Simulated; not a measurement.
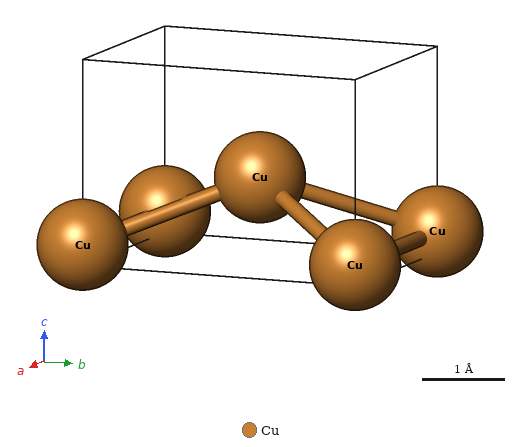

**Figure 1.** The structure as given in the input (ball-and-stick view of the cell of the calculation, set on other vectors, seen slightly off an axis). An atom can appear more than once, as a periodic image. Near neighbours in the periodic cell (some may lie outside the picture): Cu has 8 Cu at 2.34 to 2.56 Å.

# Single-point calculation of Cu

System: Cu (Pmmn, 2 atoms in the cell).
Method: DFT LDA, scalar-relativistic, plane waves, PAW, no spin polarisation.

The structure derives from an entry of the Crystallography Open Database. It belongs to a series of runs on one base structure; here: mode 4 (158.0 1/cm) frozen in, largest displacement +0.263 A. Figures and captions count atoms from 1; the log counts them from 0 in places.

## The program's output
```
Engine: dft, x86_64-unknown-linux-gnu
Pseudopotentials: kind: paw
Pseudopotential: Cu, paw, valence charge 19, recommended cutoff 420 eV (normal), Cu.paw
Functional definition: SPW92
  exchange = slater_x
  correlation = pw_c
Crystal: 2 atoms, lattice volume = 23.621 Å³
Basis set: ecut = 420 eV, 481 PW (Γ)
Bands: 23, of which v1, the nominal top of the filled ones, is band 19 counted from 1 (18 counted from 0)
Symmetry: 8 space group operations
Space group: Pmmn (ITA 59), of the structure as read, at distance tolerance 2.9e-5 Å
k-points: 800 of 4536
Non-local potential: Cu, projectors of the file, l = 0: 3, l = 1: 2, l = 2: 3, l = 3: 1
PAW form: soft (Blöchl's): semilocal exchange-correlation on the pseudo side does not see the compensation charge
PAW frozen core: Cu, regenerated for the run's functional, and the local potential with it (the file was generated under x = pbe(κ = 0.804, μ = 0.2195149727645171), c = pbe(β = 0.06672455060314922))
PAW one-centre angular grid: Cu, 590 points (default); XC on 64 Gauss nodes
Initial density: superposition of atomic densities (neutral atoms: chi_scale 0, normalization atom), corrected by the library's trained network
Initial wavefunctions: pseudopotential atomic-orbital guess
Functional: x = slater, c = lda
SCF iter   1: F=—  HF=-13111.022415 eV  |F-HF|=—  |Δ(HF+E_count)|=         —  Δρ=2.46e-2  dr2=6.48e-2  ethr=1.77e-3  ⟨swp⟩=5.0  Hψ=67612  notcnv=0
preconditioner: auto → none  [metal: Δε(μ)=0.013 eV  Ē_g=10.659 eV  σ=0.150 eV  W_gap=0.05  n_scr=6 (ndim 8)  ℏωp=35.8 eV  f_vac=0.000  D(μ)=0.56/eV (n_scr^D=2)  sad-step TF]
SCF iter   2: F=—  HF=-13111.006945 eV  |F-HF|=—  |Δ(HF+E_count)|=   1.55e-2  Δρ=4.77e-3  dr2=2.10e-3  ethr=1.70e-4  ⟨swp⟩=2.1  Hψ=34266  notcnv=0  defer=98
SCF iter   3: F=—  HF=-13111.006441 eV  |F-HF|=—  |Δ(HF+E_count)|=   5.04e-4  Δρ=1.75e-3  dr2=2.48e-4  ethr=5.53e-6  ⟨swp⟩=1.1  Hψ=18429  notcnv=0  defer=98
SCF iter   4: F=—  HF=-13111.006349 eV  |F-HF|=—  |Δ(HF+E_count)|=   9.18e-5  Δρ=1.02e-4  dr2=1.53e-6  ethr=6.53e-7  ⟨swp⟩=1.8  Hψ=25072  notcnv=0  defer=98
SCF iter   5: F=—  HF=-13111.006347 eV  |F-HF|=—  |Δ(HF+E_count)|=   1.72e-6  Δρ=1.31e-5  dr2=1.23e-8  ethr=4.01e-9  ⟨swp⟩=2.0  Hψ=28613  notcnv=0  defer=98
SCF iter   6: F=-13111.006347 eV  HF=-13111.006347 eV  |F-HF|=1.67e-10  |Δ(HF+E_count)|=   1.78e-8  Δρ=6.56e-7  dr2=5.80e-11  ethr=3.24e-11  ⟨swp⟩=5.8  Hψ=117814  notcnv=0
SCF 1 converged in 6 iterations: F = -13111.006347 eV  dr2 = 5.80e-11
  greatest PAW one-centre occupation: 1.000 electrons in one spin orbital (limit 2), on the Cu atom at site 1 (counted from 0), in its partial waves of l = 0
SCF converged after 6 iterations
Free energy (F): -13111.006347 eV
Harris-Foulkes:  -13111.006347 eV  (|F-HF|=1.67e-10)
Internal energy: -13111.000266 eV  (E = F + TS)
E sigma→0 (E₀):  -13111.003306 eV
Entropy (-TS):   -0.006081 eV (-3.041 meV/atom)
Fermi energy:    16.343977 eV
--- Per-component energies (eV) ---
  E_band       = -730.256987
  E_kinetic    = 602.222581
  E_local      = -8211.076888  (includes V_loc(G=0)·N_el)
  E_nonlocal   = 788.669781
  E_hartree    = 3612.860832
  E_xc         = -178.638355
  E_vxc        = -231.689982  (∫ρ·V_xc dr)
  E_paw        = -3186.536033  (= ΣΔE_a)
  E_vpaw       = -904.104972  (= ΣTr[D̂ρ^β])
  E_aug_tail   = 0.000442  (compensation charges beyond the density's cutoff)
  E_ewald      = -6539.401946
  E_core_change = 0.899320  (= ΣΔE_core)
  E_smearing   = -0.006081  (= −TS)
  E_closure    = 0.000000  (closes the sum)
  Σ components = -13111.006347   (vs F -13111.006347, Δ=0.00e0)
--- Forces (eV/Å), atoms counted from 1 ---
  atom   1  Cu     0.00000000    -0.86645004    -0.86645004
  atom   2  Cu     0.00000000     0.86645004     0.86645004
  max |Σ_I F_I| component: 0.00e0 eV/Å
--- Stress (GPa, compression-positive) ---
        6.408240       0.000000       0.000000
        0.000000      -8.555690      -5.392262
        0.000000      -5.392262      -8.555690
  P = ⅓ Tr σ = -3.5677 GPa (-35.677 kbar)
--- Band table (eV; the first three rows and the last of 800) ---
  k-point 0: bands = ["-95.4739", "-95.4394", "-53.3990", "-53.2825", "-53.2224", "-53.2137", "-53.2060", "-53.2056", "6.9230", "11.2619", "12.1662", "12.8096", "12.8497", "13.7113", "14.0244", "14.2419", "14.2839", "14.4741", "15.0569", "17.8004", "23.4414", "29.2818", "31.0457"]
  k-point 1: bands = ["-95.4735", "-95.4398", "-53.3971", "-53.2816", "-53.2278", "-53.2105", "-53.2070", "-53.2055", "6.9859", "11.2687", "12.1581", "12.7846", "12.8681", "13.7274", "13.9963", "14.2641", "14.2766", "14.4759", "15.0311", "17.4117", "23.9535", "29.3757", "31.0793"]
  k-point 2: bands = ["-95.4722", "-95.4411", "-53.3913", "-53.2787", "-53.2381", "-53.2098", "-53.2065", "-53.2051", "7.1735", "11.2809", "12.1379", "12.7164", "12.9230", "13.7674", "13.9212", "14.2525", "14.3161", "14.4811", "14.9595", "16.5375", "25.2073", "29.6531", "31.1778"]
  k-point 799: bands = ["-95.4471", "-95.4471", "-53.3647", "-53.3647", "-53.2662", "-53.2662", "-53.2292", "-53.2292", "11.9213", "11.9213", "12.2423", "12.2423", "13.1571", "13.1571", "14.4322", "14.4322", "14.8065", "14.8065", "21.2890", "21.2890", "22.0283", "22.0283", "25.6110"]
```

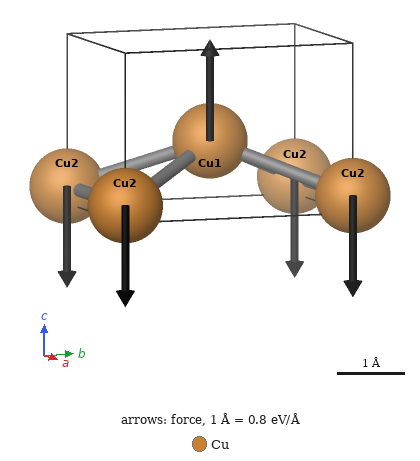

**Figure 2.** Forces on the atoms as black arrows (ball-and-stick view of the cell of the calculation, set on other vectors, seen slightly off an axis; atoms are numbered from 1 in the order of the input). The largest act on Cu1, Cu2 (1.23 eV/Å). The geometry is not a stationary point of this energy.

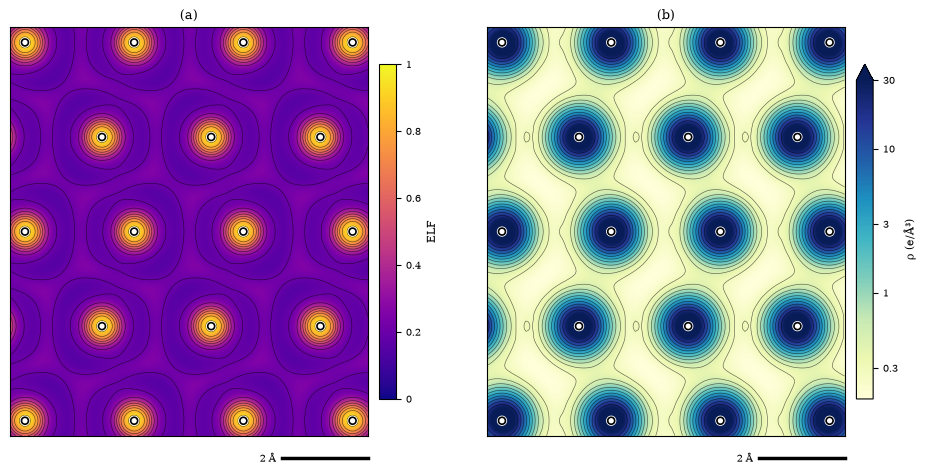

**Figure 3.** (a) ELF; (b) valence pseudo-density on the (11̄0) plane of the conventional cell. Circles mark the nuclei in the plane (Cu). Atoms in the plane: Cu. Cu–Cu (2.34 Å): the density is about 0.39 e/Å³ at the midpoint; the ELF is about 0.20 at the midpoint (no localised pair between them). Cu–Cu (2.56 Å): the density is about 0.27 e/Å³ at the midpoint; the ELF is about 0.20 at the midpoint (no shared electron pair). Away from the nuclei the density in this plane falls to 0.18 e/Å³ at its lowest. The strong features right at Cu lie inside the PAW spheres (semicore, d or f shells) and say nothing about bonding. Core electrons are frozen (PAW), so the fields are smoothed inside the atomic spheres.

The run was set up as follows.

## Input file
```yaml
crystal:
  lattice:
    - [0.0, -1.8075, -1.8075]
    - [0.0, 1.8075, -1.8075]
    - [3.615, 0.0, 0.0]
  atoms:
    - { symbol: Cu, position: [0.3973081438, 0.5, 0.5] }
    - { symbol: Cu, position: [0.1026918562, 0.0, 0.0] }
basis:
  ecutwfc: 420
kpoints:
  mp_grid: { grid: [18, 18, 14] }
hamiltonian:
  xc: lda
scf:
  occupations: { method: gaussian, width: 0.15 }
output:
  forces: true
  stress: true
  eigenvalues: true
  write_density: true
  write_potential: true
  elf: true
  volumetric_format: npy
```

Command:
```bash
dft run input.yaml --threads 2 --pin off --max-ram 5120MiB --backend cpu --events-out ev --progress --plain --runs-dir out
```

## Results in brief

```json
{"quantity": "outcome", "value": "converged"}
{"quantity": "space group (tolerance 0.01 Å)", "value": "Pmmn (59)"}
{"quantity": "electrons treated", "value": "38"}
{"quantity": "free energy", "value": "−13111.0063 eV"}
{"quantity": "Fermi energy", "value": "16.344 eV"}
{"quantity": "gap on the k-point mesh", "value": "none (metallic)"}
{"quantity": "pressure", "value": "−3.57 GPa"}
{"quantity": "largest force (length of the vector)", "value": "1.225 eV/Å"}
{"quantity": "hardware", "value": "2 threads of Intel Xeon @ 2.50GHz (Skylake/Cascade Lake), 32 GiB of memory available, shared host"}
{"quantity": "wall time", "value": "14 s (CPU time 26 s)"}
{"quantity": "peak memory", "value": "0.65 GiB"}
```
